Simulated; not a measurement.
# Magnetic state of hypothetical LiMnCl3 from several starts, part 2 of 2

Wanted: the moments of hypothetical LiMnCl3 and the energy of each order that was tried.

Plane-wave spin-polarised DFT; first run at LDA with U = 2.4 eV on Mn d; each input names its own settings.

So far, largest site moment (μB): step 4 (run 1 (ferro +)) 4.32.

## (5) Start 2: antiferro q=(1/2,1/2,1/2) +−

Level of this step: LDA with U = 2.4 eV on Mn d; plane-wave spin-polarised DFT, collinear, default PAW files, self-consistent single point.

Wavevectors q are in fractions of the reciprocal vectors of the first cell as typed.

Opposed moments come next; the k mesh has the same density, so that energies compare.

To compare like with like, the orbital state of the lowest run so far is carried over.

The cell is doubled to 10 atoms to hold this order.

input.yaml reads:

```yaml
crystal:
  lattice:
    - [9.72973574, 0.0, 0.0]
    - [4.86486787, 4.86486787, 0.0]
    - [4.86486787, 0.0, 4.86486787]
  atoms:
    - { symbol: Li, position: [0.0, 0.0, 0.0] }
    - { symbol: Li, position: [0.5, 0.0, 0.0] }
    - { symbol: Mn, position: [0.75, 0.5, 0.5], spin: 4.5 }
    - { symbol: Mn, position: [0.25, 0.5, 0.5], spin: -4.5 }
    - { symbol: Cl, position: [0.0, 0.0, 0.5] }
    - { symbol: Cl, position: [0.5, 0.0, 0.5] }
    - { symbol: Cl, position: [0.0, 0.5, 0.0] }
    - { symbol: Cl, position: [0.5, 0.5, 0.0] }
    - { symbol: Cl, position: [0.5, 0.5, 0.5] }
    - { symbol: Cl, position: [0.0, 0.5, 0.5] }
magnetization:
  spin_polarized: true
kpoints:
  mp_grid: { grid: [3, 6, 6] }
hamiltonian:
  xc: lda
  hubbard:
    occupation_matrices:
      a1_more:
        matrix:
          - [0.9882, 0.0, 0.0, 0.0, 0.0]
          - [0.0, 0.9963, 0.0, 0.0, 0.0]
          - [0.0, 0.0, 0.9963, 0.0, 0.0]
          - [0.0, 0.0, 0.0, 0.9882, 0.0]
          - [0.0, 0.0, 0.0, 0.0, 0.9963]
      a1_less:
        matrix:
          - [0.1179, 0.0, 0.0, 0.0, 0.0]
          - [0.0, 0.0424, 0.0, 0.0, 0.0]
          - [0.0, 0.0, 0.0424, 0.0, 0.0]
          - [0.0, 0.0, 0.0, 0.1179, 0.0]
          - [0.0, 0.0, 0.0, 0.0, 0.0424]
    sites:
      - { site: 2, l: d, u_eff: 2.4, starting_ns: [{ spin: up, occupation_matrix: a1_more }, { spin: down, occupation_matrix: a1_less }] }
      - { site: 3, l: d, u_eff: 2.4, starting_ns: [{ spin: up, occupation_matrix: a1_less }, { spin: down, occupation_matrix: a1_more }] }
scf:
  occupations: { method: fermi_dirac, width: 0.1 }
  lower_state_search: "off"
checkpoint:
  write: ground.run
  compress: false
  write_wavefunctions: false
  write_every: 100000
output:
  write_density: true
  write_potential: true
  elf: true
  volumetric_format: npy
```

The run is started by

```console
dft run input.yaml --threads 2 --pin off --max-ram 5120MiB --backend cpu --events-out ev --progress --plain --runs-dir out
```

Numbers of over 12 decimals in the logs are rounded to 6 here.

The log of the run:

```text
[...]
Crystal: 10 atoms, lattice volume = 230.273 Å³
Basis set: ecut = 420 eV, 4573 PW (Γ)
Bands: 54, of which v1, the nominal top of the filled ones, is band 39 counted from 1 (38 counted from 0)
Symmetry: 48 space group operations
[...]
k-points: 10 of 108
[...]
Starting moments: Σ|m| = 9 μB on 2 of 10 sites
Starting magnetic order: antiferromagnet; a translation exchanges its spin sublattices: spin-degenerate at every k-point
[...]
SCF iter   1: F=—  HF=-14389.674067 eV  |F-HF|=—  |Δ(HF+E_count)|=         —  Δρ=2.42e-1 (↑2.42e-1 ↓2.42e-1)  dr2=4.65e2  dr2_m=3.66e1  M=0.000 μB ∫|m|=1.330 μB  β_m=0.30  ethr=3.10e-3  ⟨swp⟩=6.6  Hψ=2307  notcnv=0  defer=17
[...]
SCF iter  12: F=-14359.231293 eV  HF=-14359.231293 eV  |F-HF|=7.70e-9  |Δ(HF+E_count)|=   4.34e-8  Δρ=1.72e-6 (↑1.72e-6 ↓1.72e-6)  dr2=1.89e-8  dr2_m=7.20e-10  M=0.000 μB ∫|m|=9.232 μB  ethr=1.28e-10  ⟨swp⟩=11.2  Hψ=2098  notcnv=0
SCF 1 converged in 12 iterations: F = -14359.231293 eV  dr2 = 1.89e-8
[...]
SCF converged after 12 iterations
Magnetization: 0.0000 μB (39.0000 up, 39.0000 down)
Absolute magnetization: 9.2369 μB (∫|ρ↑−ρ↓|, with the PAW one-centre terms)
[...]
Per-site moments (μB) at R_I (Å): [(-4.2370451677246414e-16, 1.418992), (4.237045167724641e-16, 1.418992), (4.223223, 1.003379), (-4.223223, 1.003379), (4.5266477327703934e-17, 1.003379), (-4.5266477327703916e-17, 1.003379), (5.696627493792198e-17, 1.003379), (-5.696627493792196e-17, 1.003379), (1.5260716328632962e-16, 1.003379), (-1.8649474171360495e-17, 1.003379)]
Free energy (F): -14359.231293 eV
[...]
Internal energy: -14359.231293 eV  (E = F + TS)
E sigma→0 (E₀):  -14359.231293 eV
Entropy (-TS):   -0.000000 eV (-0.000 meV/atom)
Fermi energy:    4.612711 eV
[...]
--- Specified on-site occupations, and those of the state reported ---
  electrons in the specified blocks: 10.6566 specified, 10.7355 found
  site 2 (l=d) ↓: largest change of an orbital's occupation 0.0252; electrons 0.3630 specified, 0.4164 found; spectral distance 0.0357
  site 3 (l=d) ↑: largest change of an orbital's occupation 0.0252; electrons 0.3630 specified, 0.4164 found; spectral distance 0.0357
[...]
--- Band table (eV; the first three rows and the last of 20) ---
  k-point 0 ↑: bands = [... 35 lower, 2.2430, 2.2430, 2.6730, 2.6730, 6.0121, 6.4568, 6.4568, 6.4568, ... 11 higher]
  k-point 1 ↑: bands = [... 35 lower, 2.0472, 2.2397, 2.6718, 2.7202, 6.3216, 6.4609, 6.5011, 6.5011, ... 11 higher]
  k-point 2 ↑: bands = [... 35 lower, 1.8640, 2.2333, 2.3541, 2.6692, 6.4715, 6.6103, 6.6356, 6.6356, ... 11 higher]
  k-point 9 ↓: bands = [... 35 lower, 1.8048, 1.9269, 2.7241, 2.8804, 6.4542, 6.5648, 6.6007, 6.9244, ... 11 higher]
Occupation matrices written to <dir>
```

Run time: 6.3 s. Hardware: 2 threads of Arm Neoverse V2, shared host; peak memory 0.65 GiB; 12 s of CPU time.

Site moment by atom:

```tsv
atom	site moment (μB)
Li1	0.00
Li2	0.00
Mn3	4.22
Mn4	-4.22
Cl5	0.00
Cl6	0.00
Cl7	0.00
Cl8	0.00
Cl9	0.00
Cl10	0.00
```

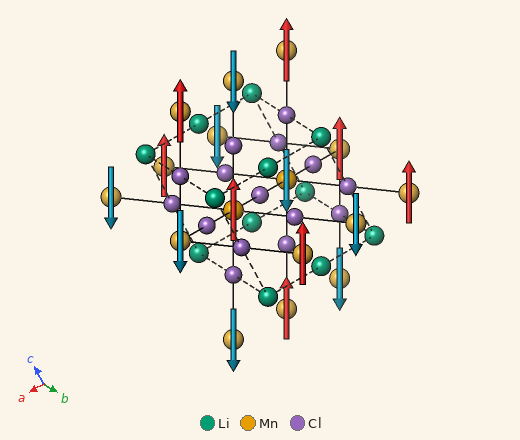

Site moment as arrows, the longest 4.22 μB. Up and down stand for the sign. Arrows give size and sign along the axis of quantisation, drawn up and down the page. The two directions have two colours. Some periodic images of atoms are drawn too.

The run ends antiferromagnetic, with moments up to 4.22 μB, 21.8 meV an atom below the first run in free energy.

## (6) Start 3: antiferro q=(0,0,1/2) +−

A self-consistent run from these starting moments shows which magnetic state they lead to.

The shells start from the occupation matrices of the lowest run so far, in the hope that the orders share one orbital state.

The cell is doubled to 10 atoms to hold this order.

This run holds the same structure in another cell (a 9.730 → 4.865 Å, b 6.880 → 4.865 Å, c 6.880 → 9.730 Å, α 60.0 → 90.0°, β 45.0 → 90.0°, γ 45.0 → 90.0°).

input.yaml reads:

```yaml
crystal:
  lattice:
    - [4.86486787, 0.0, 0.0]
    - [0.0, 4.86486787, 0.0]
    - [0.0, 0.0, 9.72973574]
  atoms:
    - { symbol: Li, position: [0.0, 0.0, 0.0] }
    - { symbol: Li, position: [0.0, 0.0, 0.5] }
    - { symbol: Mn, position: [0.5, 0.5, 0.25], spin: 4.5 }
    - { symbol: Mn, position: [0.5, 0.5, 0.75], spin: -4.5 }
    - { symbol: Cl, position: [0.5, 0.0, 0.25] }
    - { symbol: Cl, position: [0.5, 0.0, 0.75] }
    - { symbol: Cl, position: [0.5, 0.5, 0.0] }
    - { symbol: Cl, position: [0.5, 0.5, 0.5] }
    - { symbol: Cl, position: [0.0, 0.5, 0.25] }
    - { symbol: Cl, position: [0.0, 0.5, 0.75] }
magnetization:
  spin_polarized: true
kpoints:
  mp_grid: { grid: [6, 6, 3] }
hamiltonian:
  xc: lda
  hubbard:
    occupation_matrices:
      a1_more:
        matrix:
          - [0.9827, 0.0, 0.0, 0.0, 0.0]
          - [0.0, 0.9953, 0.0, 0.0, 0.0]
          - [0.0, 0.0, 0.9953, 0.0, 0.0]
          - [0.0, 0.0, 0.0, 0.9827, 0.0]
          - [0.0, 0.0, 0.0, 0.0, 0.9953]
      a1_less:
        matrix:
          - [0.1431, 0.0, 0.0, 0.0, 0.0]
          - [0.0, 0.0434, 0.0, 0.0, 0.0]
          - [0.0, 0.0, 0.0434, 0.0, 0.0]
          - [0.0, 0.0, 0.0, 0.1431, 0.0]
          - [0.0, 0.0, 0.0, 0.0, 0.0434]
    sites:
      - { site: 2, l: d, u_eff: 2.4, starting_ns: [{ spin: up, occupation_matrix: a1_more }, { spin: down, occupation_matrix: a1_less }] }
      - { site: 3, l: d, u_eff: 2.4, starting_ns: [{ spin: up, occupation_matrix: a1_less }, { spin: down, occupation_matrix: a1_more }] }
scf:
  occupations: { method: fermi_dirac, width: 0.1 }
  lower_state_search: "off"
checkpoint:
  write: ground.run
  compress: false
  write_wavefunctions: false
  write_every: 100000
```

The log of the run:

```text
[...]
Crystal: 10 atoms, lattice volume = 230.273 Å³
Basis set: ecut = 420 eV, 4541 PW (Γ)
Bands: 54, of which v1, the nominal top of the filled ones, is band 39 counted from 1 (38 counted from 0)
Symmetry: 16 space group operations
[...]
k-points: 20 of 108
[...]
Starting moments: Σ|m| = 9 μB on 2 of 10 sites
[...]
Free energy (F): -14359.102746 eV
[...]
Internal energy: -14359.102696 eV  (E = F + TS)
E sigma→0 (E₀):  -14359.102721 eV
Entropy (-TS):   -0.000050 eV (-0.005 meV/atom)
Fermi energy:    5.043350 eV
[...]
--- Specified on-site occupations, and those of the state reported ---
  electrons in the specified blocks: 10.7354 specified, 10.6863 found
[...]
Occupation matrices written to <dir>
[key lines of the parts left out:]
SCF converged after 13 iterations
Magnetization: 0.0000 μB (39.0000 up, 39.0000 down)
```

Elapsed: 12 s, on 2 threads; peak memory 0.77 GiB; 22 s of CPU time.

Site moment by atom:

```tsv
atom	site moment (μB)
Li1	0.00
Li2	0.00
Mn3	4.28
Mn4	-4.28
Cl5	0.07
Cl6	-0.07
Cl7	0.00
Cl8	0.00
Cl9	0.07
Cl10	-0.07
```

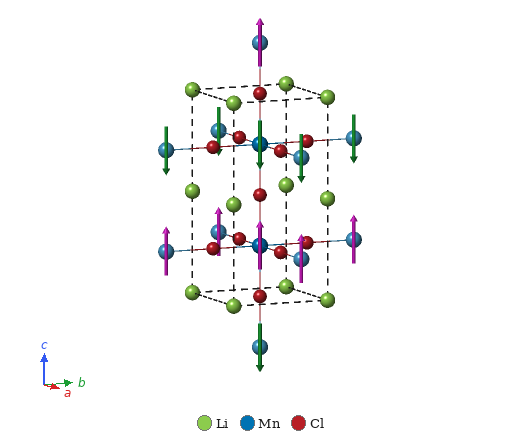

Site moment as arrows, the longest 4.28 μB. Up and down stand for the sign. Arrows give size and sign along the axis of quantisation, drawn up and down the page. The two directions have two colours. Some periodic images of atoms are drawn too.

The run ends antiferromagnetic, with moments up to 4.28 μB, 8.92 meV an atom below the first run in free energy.

## (7) Start 4: antiferro q=(0,1/2,1/2) +−

The shells start from the occupation matrices of the lowest run so far, in the hope that the orders share one orbital state.

This order needs a doubled cell of 10 atoms.

This run holds the same structure in another cell (b 4.865 → 9.730 Å, c 9.730 → 6.880 Å, α 90.0 → 45.0°).

input.yaml, the sections that differ from step 6:

```yaml
crystal:
  lattice:
    - [4.86486787, 0.0, 0.0]
    - [0.0, 9.72973574, 0.0]
    - [0.0, 4.86486787, 4.86486787]
  atoms:
    - { symbol: Li, position: [0.0, 0.0, 0.0] }
    - { symbol: Li, position: [0.0, 0.5, 0.0] }
    - { symbol: Mn, position: [0.5, 0.0, 0.5], spin: 4.5 }
    - { symbol: Mn, position: [0.5, 0.5, 0.5], spin: -4.5 }
    - { symbol: Cl, position: [0.5, 0.75, 0.5] }
    - { symbol: Cl, position: [0.5, 0.25, 0.5] }
    - { symbol: Cl, position: [0.5, 0.25, 0.0] }
    - { symbol: Cl, position: [0.5, 0.75, 0.0] }
    - { symbol: Cl, position: [0.0, 0.0, 0.5] }
    - { symbol: Cl, position: [0.0, 0.5, 0.5] }
kpoints:
  mp_grid: { grid: [6, 3, 6] }
# magnetization, hamiltonian, scf, checkpoint: as in step 6
```

The log of the run:

```text
[...]
Crystal: 10 atoms, lattice volume = 230.273 Å³
Basis set: ecut = 420 eV, 4517 PW (Γ)
Bands: 54, of which v1, the nominal top of the filled ones, is band 39 counted from 1 (38 counted from 0)
Symmetry: 16 space group operations
[...]
k-points: 24 of 108
[...]
Starting moments: Σ|m| = 9 μB on 2 of 10 sites
[...]
Free energy (F): -14359.175127 eV
[...]
Internal energy: -14359.175124 eV  (E = F + TS)
E sigma→0 (E₀):  -14359.175125 eV
Entropy (-TS):   -0.000002 eV (-0.000 meV/atom)
Fermi energy:    4.824282 eV
[...]
--- Specified on-site occupations, and those of the state reported ---
  electrons in the specified blocks: 10.7354 specified, 10.7130 found
[...]
Occupation matrices written to <dir>
[key lines of the parts left out:]
SCF converged after 12 iterations
Magnetization: 0.0000 μB (39.0000 up, 39.0000 down)
```

It took 13 s on 2 threads; peak memory 0.84 GiB; 24 s of CPU time.

The run ends antiferromagnetic, with moments up to 4.25 μB, 16.2 meV an atom below the first run in free energy.

## (8) Order 5, typed as ferro +

The same order again, its shells started from the orbital state of the lowest run.

input.yaml reads:

```yaml
crystal:
  lattice:
    - [4.86486787, 0.0, 0.0]
    - [0.0, 4.86486787, 0.0]
    - [0.0, 0.0, 4.86486787]
  atoms:
    - { symbol: Li, position: [0.0, 0.0, 0.0] }
    - { symbol: Mn, position: [0.5, 0.5, 0.5], spin: 4.5 }
    - { symbol: Cl, position: [0.5, 0.0, 0.5] }
    - { symbol: Cl, position: [0.5, 0.5, 0.0] }
    - { symbol: Cl, position: [0.0, 0.5, 0.5] }
magnetization:
  spin_polarized: true
kpoints:
  mp_grid: { grid: [6, 6, 6] }
hamiltonian:
  xc: lda
  hubbard:
    occupation_matrices:
      a1_more:
        matrix:
          - [0.9827, 0.0, 0.0, 0.0, 0.0]
          - [0.0, 0.9953, 0.0, 0.0, 0.0]
          - [0.0, 0.0, 0.9953, 0.0, 0.0]
          - [0.0, 0.0, 0.0, 0.9827, 0.0]
          - [0.0, 0.0, 0.0, 0.0, 0.9953]
      a1_less:
        matrix:
          - [0.1431, 0.0, 0.0, 0.0, 0.0]
          - [0.0, 0.0434, 0.0, 0.0, 0.0]
          - [0.0, 0.0, 0.0434, 0.0, 0.0]
          - [0.0, 0.0, 0.0, 0.1431, 0.0]
          - [0.0, 0.0, 0.0, 0.0, 0.0434]
    sites:
      - { site: 1, l: d, u_eff: 2.4, starting_ns: [{ spin: up, occupation_matrix: a1_more }, { spin: down, occupation_matrix: a1_less }] }
scf:
  occupations: { method: fermi_dirac, width: 0.1 }
  lower_state_search: "off"
checkpoint:
  write: ground.run
  compress: false
  write_wavefunctions: false
  write_every: 100000
```

The log of the run:

```text
[...]
Crystal: 5 atoms, lattice volume = 115.137 Å³
Basis set: ecut = 420 eV, 2301 PW (Γ)
Bands: 27, of which v1, the nominal top of the filled ones, is band 20 counted from 1 (19 counted from 0)
Symmetry: 48 space group operations
[...]
k-points: 20 of 216
[...]
Starting moments: Σ|m| = 4.5 μB on 1 of 5 sites
[...]
Free energy (F): -7179.506774 eV
[...]
Internal energy: -7179.506714 eV  (E = F + TS)
E sigma→0 (E₀):  -7179.506744 eV
Entropy (-TS):   -0.000060 eV (-0.012 meV/atom)
Fermi energy:    5.035375 eV
[...]
--- Specified on-site occupations, and those of the state reported ---
  electrons in the specified blocks: 5.3677 specified, 5.3281 found
[...]
Occupation matrices written to <dir>
[key lines of the parts left out:]
SCF converged after 12 iterations
Magnetization: 4.9999 μB (22.0000 up, 17.0000 down)
```

Wall time 5.1 s (2 threads); peak memory 0.43 GiB; 9.8 s of CPU time.

The run ends ferromagnetic, with moments up to 4.32 μB.

It ends on the same state as the earlier run of this order.

## (9) Ranking

Lowest of the starts tried; no proof of the ground state. Ranking, by row:

```tsv
typed order	final state	order kept	energy over the lowest (meV an atom)	energy (meV a magnetic atom)	largest moment (μB)	net moment (μB a cell)	atoms
antiferro q=(1/2,1/2,1/2) +-	antiferromagnetic	yes	0	0	4.223	0	10
antiferro q=(0,1/2,1/2) +-	antiferromagnetic	yes	5.617	28.08	4.249	0	10
antiferro q=(0,0,1/2) +-	antiferromagnetic	yes	12.86	64.27	4.28	0	10
ferro +	ferromagnetic	yes	21.77	108.9	4.317	5	5
```

## (10) Check by the couplings

Couplings from a run on the lowest state (constrained moments), for some of the shells:

```tsv
pair	distance (Å)	mean J (meV)	range within the shell (meV)
Mn–Mn	4.86	-7.61	0
Mn–Mn	6.88	-0.243	0
Mn–Mn	8.43	-0.0112	0
Mn–Mn	9.73	0.101	0
```

With E = −Σ J e·e over ordered pairs, summed pair by pair out to 10.88 Å, the orders cost (meV a magnetic atom):

```tsv
typed order	self-consistent	from the couplings
antiferro q=(1/2,1/2,1/2) +-	0.0	0.0
antiferro q=(0,1/2,1/2) +-	28.1	26.8
antiferro q=(0,0,1/2) +-	64.3	57.1
ferro +	108.9	91.6
```

## (11) Results

| Quantity | Value |
| --- | --- |
| lowest state found | antiferromagnetic (typed antiferro q=(1/2,1/2,1/2) +−) |
| largest site moment in that state | 4.22 μB |
| net moment a cell in that state | 0 μB |
| next state | antiferromagnetic, 28.1 meV a magnetic atom higher |

**Reading.** Of the runs that finished, the antiferromagnetic state from the start «antiferro q=(1/2,1/2,1/2) +−» lies lowest, with moments up to 4.22 μB, 28 meV a magnetic atom below the next, another antiferromagnetic state. The moments on Mn change by no more than 3 % between the orders, so they keep their size. The couplings rank the orders as the self-consistent runs do; the largest miss is 17.2 meV, on an order at 109 meV. Over both relaxations the volume changed by +124.1 %. The shortest Mn–Mn distance went from 3.72 to 4.86 Å.

What this leaves open: Only the starts of this study were tried; further patterns, canted and longer-period orders are not in the ranking. The program's own search for lower states was off in the run that this rests on. The compound is invented; its stability against other structures was not tested.

[Logs and program files are shortened in this print: banners, set-up blocks, solver, clock and traceback lines can be left out without a mark of their own.]

[Logs are printed without paths, hosts, clocks, repeated set-up lines and the standing remarks that a program may print on its own settings, such as how far it seeks lower states.]

[Hosts, paths, dates, database ids (printed as entryN), source tags and the programs' standing remarks are cut or masked in the printed files.]

[Where a cell is said to come from a database of computed structures, the database is the Materials Project.]
